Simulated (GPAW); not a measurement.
# Local fields in the response of diamond

Diamond (C), space group Fd3̄m (No. 227), with a = 3.567 Å. The response was computed with PBE in GPAW, with local fields in the random-phase approximation (RPA), on a mesh of 20 × 20 × 20 k-points, with Lorentzian lines of 0.24 eV full width, widened afterwards by a Gaussian of 0.37 eV to dampen the ripples of the k-mesh.

An outer field makes the electrons answer unevenly within the cell, and that unevenness acts back on them. Leaving it out gives the dashed curve.

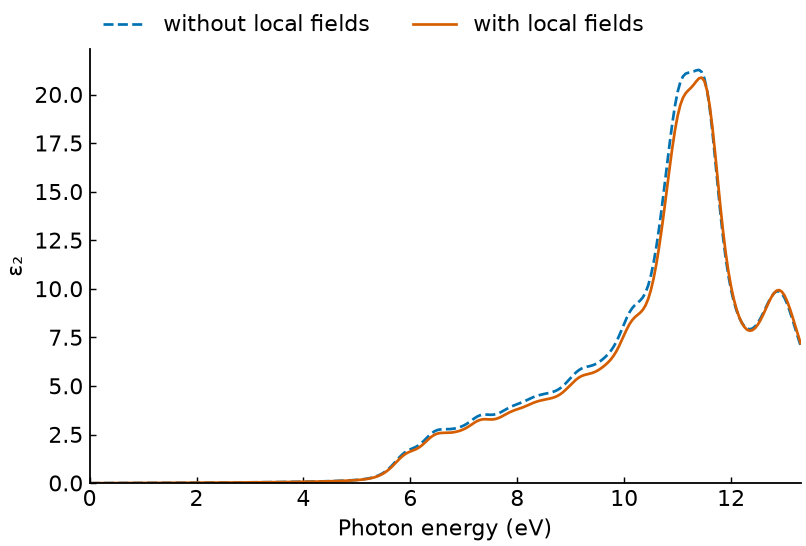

Local fields take the electrons' dielectric constant ε∞ from 5.93 to 5.78, a change of −2.5 %. Over the range shown they shrink the area under ε₂ by 4 %. The tallest peak of ε₂ stays near 11.5 eV while its height goes from 21.3 to 20.9.

Weak waves in the curves can still stem from the k-mesh. The attraction between electron and hole is left out; it would move strength to lower energies. The smallest gap of all, 4.13 eV on the mesh, is indirect; the weak absorption that sets in there needs phonons and is missing here. PBE as a rule gives too small gaps, so direct absorption probably starts at a higher energy in the real crystal.

Wall times in the study that this comes from, which may hold more runs than are used here (GPAW, PBE, C, 2 atoms, cutoff 550 eV), all on 1 thread of Arm Neoverse V1, shared host:

| run | k-mesh | local-field cutoff | wall time |
| --- | --- | --- | --- |
| SCF | 11×11×11 | – | 4.6 s |
| states at fixed density | 20×20×20 | – | 27 s |
| dielectric function | 20×20×20 | 70 eV | 4.9 s |

Each time is that of one step. Some steps read the files of earlier runs, which need not all be listed here.
